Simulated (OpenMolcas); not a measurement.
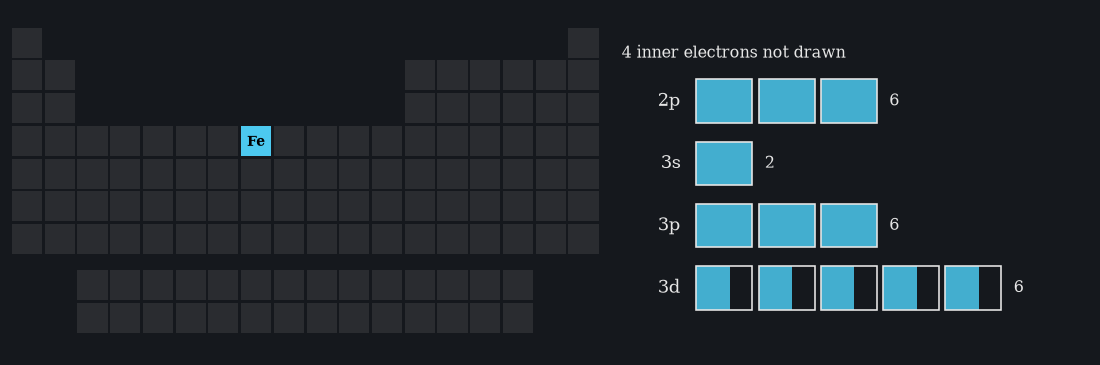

Left, the place of iron in the periodic table; right, the outer shells of the leading configuration of the lowest level: a box for each of the 2l + 1 orbitals, shaded by the share of the shell that is filled, with the electron count at the right.

Run report: Fe²⁺, multiconfigurational calculation (part 1 of 2)

- system: Fe²⁺, among 2 point charges of −1.95 e at 2 Å, linear (D∞h), whose field is part of the energies.
- method: state-averaged CASSCF, active space 6 electrons in the shell 3d, basis ANO-RCC-VDZP, DKH2 scalar Hamiltonian, spin-orbit coupling by RASSI with atomic mean-field integrals (OpenMolcas)

### Input file
```
&GATEWAY
Coord
1

Fe 0.0 0.0 0.0
Basis=ANO-RCC-VDZP
Group=XYZ
NoMove
AngMom=0.0 0.0 0.0
AMFI
XField
1 Angstrom 0
0.000000 0.000000 2.000000 -1.950000
&SEWARD
&RASSCF
FileOrb=start.orb
Symmetry=1
Spin=5
nActEl=6 0 0
Inactive=3 6
Ras2=5 0
CIRoot=5 5 1
SDav=5
CIMx=300
Iter=120 100
PrWF=0.3
OrbListing=Nothing
MaxOrb=0
>>> COPY $Project.JobIph JOB001
&RASSCF
FileOrb=start.orb
Symmetry=1
Spin=3
nActEl=6 0 0
Inactive=3 6
Ras2=5 0
CIRoot=45 45 1
SDav=45
CIMx=300
Iter=120 100
PrWF=0.3
OrbListing=Nothing
MaxOrb=0
>>> COPY $Project.JobIph JOB002
&RASSCF
FileOrb=start.orb
Symmetry=1
Spin=1
nActEl=6 0 0
Inactive=3 6
Ras2=5 0
CIRoot=50 50 1
SDav=50
CIMx=300
Iter=120 100
PrWF=0.3
OrbListing=Nothing
MaxOrb=0
>>> COPY $Project.JobIph JOB003
&RASSI
NrOfJobIphs=3 5 45 50
1 2 3 4 5
1 2 3 4 5 6 7 8 9 10 11 12 13 14 15 16 17 18 19 20 21 22 23 24 25 26 27
28 29 30 31 32 33 34 35 36 37 38 39 40 41 42 43 44 45
1 2 3 4 5 6 7 8 9 10 11 12 13 14 15 16 17 18 19 20 21 22 23 24 25 26 27
28 29 30 31 32 33 34 35 36 37 38 39 40 41 42 43 44 45 46 47 48 49 50
IphNames
JOB001
JOB002
JOB003
EJob
SpinOrbit
DIPRint=1.0
SOCoupling=1000.0
Subsets=2
Property=9
'ANGMOM' 1 'ANGMOM' 2 'ANGMOM' 3 'MLTPL  1' 1 'MLTPL  1' 2 'MLTPL  1' 3
'AMFI' 1 'AMFI' 2 'AMFI' 3
SOProperty=3
'ANGMOM' 1 'ANGMOM' 2 'ANGMOM' 3
```

The file start.orb holds starting orbitals from an earlier step. A driver script formed the levels outside the program, from RASSI's spin-orbit matrix and the active-space energies, averaged over the components of each term or state.

Run as:
```bash
OMP_NUM_THREADS=1 MOLCAS_MEM=1689 MOLCAS_PROJECT=a pymolcas a.inp > a.log  # once for each step of the input, in one work folder
```

### Log (extracts)
```
--- SEWARD ---
Basis set label: FE.ANO-RCC...5S4P2D1F.

      Electronic valence basis set:
      ------------------
      Associated Effective Charge  26.000000 au
      Associated Actual Charge     26.000000 au
      Nuclear Model: Point charge

      Shell  nPrim  nBasis  Cartesian Spherical Contaminant
         s      21       5        X
         p      15       4        X
         d      10       2                 X
         f       6       1                 X
                  Relativistic Douglas-Kroll-Hess integrals:
                    - DKH order of Hamiltonian: 2
                    - DKH order of Properties : 0
                  Atomic mean-field integrals
--- RASSCF ---
Wave function specifications:
      -----------------------------

      Number of closed shell electrons          18
      Number of electrons in active shells       6
      Max number of holes in RAS1 space          0
      Max nr of electrons in RAS3 space          0
      Number of inactive orbitals                9
      Number of active orbitals                  5
      Number of secondary orbitals              20
      Spin quantum number                      2.0
      State symmetry                             1
Orbital specifications:
      -----------------------

      Symmetry species                           1   2
                                                ag  au
      Frozen orbitals                            0   0
      Inactive orbitals                          3   6
      Active orbitals                            5   0
      RAS1 orbitals                              0   0
      RAS2 orbitals                              5   0
      RAS3 orbitals                              0   0
      Secondary orbitals                         7  13
      Deleted orbitals                           0   0
      Number of basis functions                 15  19
      Number of CSFs                             5
      Number of root(s) required                 5
      Iter CI   SX   CI       RASSCF       Energy    max ROT     max BLB   max BLB  Level Ln srch  Step   QN
          iter iter root      energy       change     param      element    value   shift minimum  type update
 Nr of preliminary CI iterations:   1
      Total energies have been shifted. Add                -1000.00 au
        1   1    7    0  -272.53910585    0.00E+00  -1.00E-01*   6  13 1  2.25E-01*  0.10   0.00    SX    NO
        2   1    7    0  -272.58187446   -4.28E-02*  7.06E-02    5  11 2  1.63E-01*  0.26   0.00    SX    NO
        3   1    7    0  -272.59402320   -1.21E-02* -3.69E-02    6  12 2 -1.03E-01*  0.11   0.00    SX    NO
        4   1    7    0  -272.59753482   -3.51E-03*  3.49E-02    5  11 2  7.59E-02*  0.21   0.00    SX    NO
        5   1    7    0  -272.59993974   -2.40E-03*  1.38E-02    6  12 2 -5.96E-02*  0.13   0.58    LS   YES
        6   1    6    0  -272.60267986   -2.74E-03*  6.09E-03    6  12 2 -6.34E-03*  0.16   1.06    QN   YES
        7   1    6    0  -272.60275466   -7.48E-05*  4.16E-03    6   9 1  1.81E-03*  0.16   1.69    LS   YES
        8   1    6    0  -272.60276954   -1.49E-05* -1.74E-03    4  10 2  2.11E-03*  0.16   1.01    QN   YES
        9   1    5    0  -272.60277482   -5.28E-06* -3.23E-04    6  13 1 -4.05E-04*  0.16   1.19    QN   YES
       10   1    4    0  -272.60277499   -1.64E-07* -1.50E-05    6  13 1 -2.37E-05   0.16   1.03    QN   YES
       11   1    3    0  -272.60277499   -1.19E-09  -2.94E-06    4  11 1  4.97E-06   0.16   1.22    QN   YES
      Convergence after 11 iterations
       12   1    3    0  -272.60277499   -4.75E-11  -2.94E-06    6  13 1  1.83E-07   0.16   1.22    QN   YES
      Natural orbitals and occupation numbers for root  1
      sym 1:   1.000000   1.000000   1.000000   1.000000   2.000000
      Natural orbitals and occupation numbers for root  2
      sym 1:   1.000000   1.000000   1.000000   2.000000   1.000000
      Natural orbitals and occupation numbers for root  3
      sym 1:   2.000000   1.000000   1.000000   1.000000   1.000000
::    RASSCF root number  1 Total energy:  -1272.63005851
::    RASSCF root number  2 Total energy:  -1272.63005851
::    RASSCF root number  3 Total energy:  -1272.58769537
::    RASSCF root number  4 Total energy:  -1272.58769537
::    RASSCF root number  5 Total energy:  -1272.57836718
--- RASSCF ---
Wave function specifications:
      -----------------------------

      Number of closed shell electrons          18
      Number of electrons in active shells       6
      Max number of holes in RAS1 space          0
      Max nr of electrons in RAS3 space          0
      Number of inactive orbitals                9
      Number of active orbitals                  5
      Number of secondary orbitals              20
      Spin quantum number                      1.0
      State symmetry                             1
Orbital specifications:
      -----------------------

      Symmetry species                           1   2
                                                ag  au
      Frozen orbitals                            0   0
      Inactive orbitals                          3   6
      Active orbitals                            5   0
      RAS1 orbitals                              0   0
      RAS2 orbitals                              5   0
      RAS3 orbitals                              0   0
      Secondary orbitals                         7  13
      Deleted orbitals                           0   0
      Number of basis functions                 15  19
      Number of CSFs                            45
      Number of root(s) required                45
      Iter CI   SX   CI       RASSCF       Energy    max ROT     max BLB   max BLB  Level Ln srch  Step   QN
          iter iter root      energy       change     param      element    value   shift minimum  type update
 Nr of preliminary CI iterations:   1
      Total energies have been shifted. Add                -1000.00 au
        1   1    6    0  -272.44944224    0.00E+00  -1.66E-02    6  13 1 -1.85E-02*  0.16   0.00    SX    NO
        2   1    6    0  -272.45000546   -5.63E-04* -5.60E-03    6  12 2 -2.43E-02*  0.13   0.00    SX    NO
        3   1    6    0  -272.45013172   -1.26E-04*  7.79E-03    4  11 2  1.50E-02*  0.15   0.00    SX    NO
        4   1    6    0  -272.45020929   -7.76E-05*  4.54E-03    6  12 2 -1.36E-02*  0.13   0.00    SX    NO
        5   1    6    0  -272.45025633   -4.70E-05*  2.04E-03    4  11 2  1.08E-02*  0.14   0.55    LS   YES
        6   1    5    0  -272.45036120   -1.05E-04*  5.73E-04    6   9 1  3.37E-04*  0.14   1.01    QN   YES
        7   1    5    0  -272.45036163   -4.28E-07*  4.84E-04    6   9 1  1.52E-04*  0.14   1.85    LS   YES
        8   1    5    0  -272.45036174   -1.14E-07*  3.79E-05    5  12 1  6.99E-05   0.14   1.00    QN   YES
        9   1    3    0  -272.45036175   -1.41E-08*  4.63E-06    5  10 2  1.12E-05   0.14   1.11    QN   YES
       10   1    3    0  -272.45036175   -2.83E-10  -4.24E-07    4  11 2  2.81E-06   0.14   1.10    QN   YES
      Convergence after 10 iterations
       11   1    3    0  -272.45036175   -2.96E-12  -4.24E-07    5  10 2  1.68E-07   0.14   1.10    QN   YES
      Natural orbitals and occupation numbers for root  1
      sym 1:   1.470646   1.470646   0.491343   1.283682   1.283682
      Natural orbitals and occupation numbers for root  2
      sym 1:   1.470646   1.470646   0.491343   1.283682   1.283682
      Natural orbitals and occupation numbers for root  3
      sym 1:   1.509231   1.509231   0.710049   1.135744   1.135744
::    RASSCF root number  1 Total energy:  -1272.52357458
::    RASSCF root number  2 Total energy:  -1272.52357458
::    RASSCF root number  3 Total energy:  -1272.52175601
::    RASSCF root number  4 Total energy:  -1272.52125130
::    RASSCF root number  5 Total energy:  -1272.52125130
::    RASSCF root number  6 Total energy:  -1272.52038690
::    RASSCF root number  7 Total energy:  -1272.52038690
::    RASSCF root number  8 Total energy:  -1272.51546080
::    RASSCF root number  9 Total energy:  -1272.51546080
::    RASSCF root number 10 Total energy:  -1272.50597498
::    RASSCF root number 11 Total energy:  -1272.50597498
::    RASSCF root number 12 Total energy:  -1272.50344375
::    RASSCF root number 13 Total energy:  -1272.49861177
::    RASSCF root number 14 Total energy:  -1272.49861177
::    RASSCF root number 15 Total energy:  -1272.49579337
::    RASSCF root number 16 Total energy:  -1272.49579337
::    RASSCF root number 17 Total energy:  -1272.49052562
::    RASSCF root number 18 Total energy:  -1272.49052562
::    RASSCF root number 19 Total energy:  -1272.48681114
::    RASSCF root number 20 Total energy:  -1272.48637743
::    RASSCF root number 21 Total energy:  -1272.48637743
::    RASSCF root number 22 Total energy:  -1272.48108538
::    RASSCF root number 23 Total energy:  -1272.47654977
::    RASSCF root number 24 Total energy:  -1272.47654977
::    RASSCF root number 25 Total energy:  -1272.47587234
::    RASSCF root number 26 Total energy:  -1272.47587234
::    RASSCF root number 27 Total energy:  -1272.46609618
::    RASSCF root number 28 Total energy:  -1272.46609618
::    RASSCF root number 29 Total energy:  -1272.46581915
::    RASSCF root number 30 Total energy:  -1272.46581915
--- RASSCF ---
Wave function specifications:
      -----------------------------

      Number of closed shell electrons          18
      Number of electrons in active shells       6
      Max number of holes in RAS1 space          0
      Max nr of electrons in RAS3 space          0
      Number of inactive orbitals                9
      Number of active orbitals                  5
      Number of secondary orbitals              20
      Spin quantum number                      0.0
      State symmetry                             1
Orbital specifications:
      -----------------------

      Symmetry species                           1   2
                                                ag  au
      Frozen orbitals                            0   0
      Inactive orbitals                          3   6
      Active orbitals                            5   0
      RAS1 orbitals                              0   0
      RAS2 orbitals                              5   0
      RAS3 orbitals                              0   0
      Secondary orbitals                         7  13
      Deleted orbitals                           0   0
      Number of basis functions                 15  19
      Number of CSFs                            50
      Number of root(s) required                50
      Iter CI   SX   CI       RASSCF       Energy    max ROT     max BLB   max BLB  Level Ln srch  Step   QN
          iter iter root      energy       change     param      element    value   shift minimum  type update
 Nr of preliminary CI iterations:   1
      Total energies have been shifted. Add                -1000.00 au
        1   1    6    0  -272.37461285    0.00E+00  -6.27E-03    5  12 1 -8.02E-03*  0.13   0.00    SX    NO
        2   1    7    0  -272.37474348   -1.31E-04*  2.85E-03    6  12 2 -1.24E-02*  0.12   0.00    SX    NO
        3   1    7    0  -272.37477302   -2.95E-05*  3.08E-03    4  11 2  8.10E-03*  0.13   0.00    SX    NO
        4   1    7    0  -272.37479197   -1.90E-05* -2.12E-03    6  12 2 -7.50E-03*  0.12   0.00    SX    NO
        5   1    6    0  -272.37480465   -1.27E-05* -9.73E-04    4  11 2  6.23E-03*  0.12   0.54    LS   YES
        6   1    5    0  -272.37483980   -3.51E-05*  1.89E-04    6   9 1  1.10E-04*  0.12   1.01    QN   YES
        7   1    5    0  -272.37483989   -8.99E-08*  1.63E-04    6   9 1  5.03E-05   0.12   1.86    LS   YES
        8   1    4    0  -272.37483991   -2.45E-08*  1.05E-05    5  12 1  2.58E-05   0.12   1.00    QN   YES
        9   1    3    0  -272.37483991   -1.82E-09   1.64E-06    5  10 2  5.21E-06   0.12   1.10    QN   YES
      Convergence after  9 iterations
       10   1    3    0  -272.37483991   -3.93E-11   1.64E-06    5  10 2  9.68E-07   0.12   1.10    QN   YES
      Natural orbitals and occupation numbers for root  1
      sym 1:   1.008088   0.899209   0.899209   1.596746   1.596746
      Natural orbitals and occupation numbers for root  2
      sym 1:   0.768943   1.576101   0.943179   1.669775   1.042002
      Natural orbitals and occupation numbers for root  3
      sym 1:   0.768943   1.669775   0.943179   1.576101   1.042002
::    RASSCF root number  1 Total energy:  -1272.47915958
::    RASSCF root number  2 Total energy:  -1272.47777918
::    RASSCF root number  3 Total energy:  -1272.47777918
::    RASSCF root number  4 Total energy:  -1272.47363285
::    RASSCF root number  5 Total energy:  -1272.47363285
::    RASSCF root number  6 Total energy:  -1272.46601645
::    RASSCF root number  7 Total energy:  -1272.46601645
::    RASSCF root number  8 Total energy:  -1272.46258551
::    RASSCF root number  9 Total energy:  -1272.46258551
::    RASSCF root number 10 Total energy:  -1272.45377047
::    RASSCF root number 11 Total energy:  -1272.45196195
::    RASSCF root number 12 Total energy:  -1272.45196195
::    RASSCF root number 13 Total energy:  -1272.45006739
::    RASSCF root number 14 Total energy:  -1272.45006739
::    RASSCF root number 15 Total energy:  -1272.44900059
::    RASSCF root number 16 Total energy:  -1272.44900059
::    RASSCF root number 17 Total energy:  -1272.44753782
::    RASSCF root number 18 Total energy:  -1272.44753782
::    RASSCF root number 19 Total energy:  -1272.44110842
::    RASSCF root number 20 Total energy:  -1272.44110842
::    RASSCF root number 21 Total energy:  -1272.43231157
::    RASSCF root number 22 Total energy:  -1272.42908510
::    RASSCF root number 23 Total energy:  -1272.42908510
::    RASSCF root number 24 Total energy:  -1272.41533302
::    RASSCF root number 25 Total energy:  -1272.41533302
::    RASSCF root number 26 Total energy:  -1272.41335914
::    RASSCF root number 27 Total energy:  -1272.41335914
::    RASSCF root number 28 Total energy:  -1272.40127453
::    RASSCF root number 29 Total energy:  -1272.39807771
::    RASSCF root number 30 Total energy:  -1272.38742524
```

(Continued in part 2.) Outcome of the run: converged.

Timing: the OpenMolcas run behind this needed 25 s of wall time on one thread (processor not recorded).
